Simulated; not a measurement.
# V₅Se₈: crystal structure

V₅Se₈, monoclinic, space group C2/m (No. 12), a = 11.819 Å, b = 7.227 Å, c = 8.413 Å and β = 133.6°. Cell and atoms were relaxed with PBE.

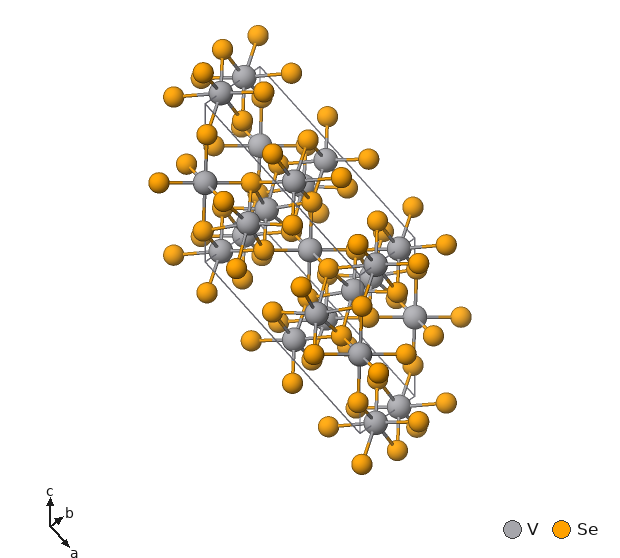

The frame is the conventional cell. Atoms beyond the cell are drawn where they complete the neighbours of those inside.

Of the 10 V atoms in the cell, 6 have six Se neighbours, 2.44–2.62 Å away, at the corners of an octahedron. The other 4 have six Se neighbours, four at 2.46–2.54 Å and two at 2.64 Å. The bonds link all atoms into one three-dimensional net.

The conventional cell holds 2 formula units in 520.8 Å³, which makes a density of 5.65 g/cm³. The structure is taken as given: this run doesn't tell whether it is the form that the compound takes at room conditions.

The run (cell relaxation, PBE, spin-polarised, V5Se8, 13 atoms, k-mesh 7×7×6, cutoff 420 eV) took 6.6 min on 4 threads of Intel Xeon 6975P-C (Granite Rapids), shared host.
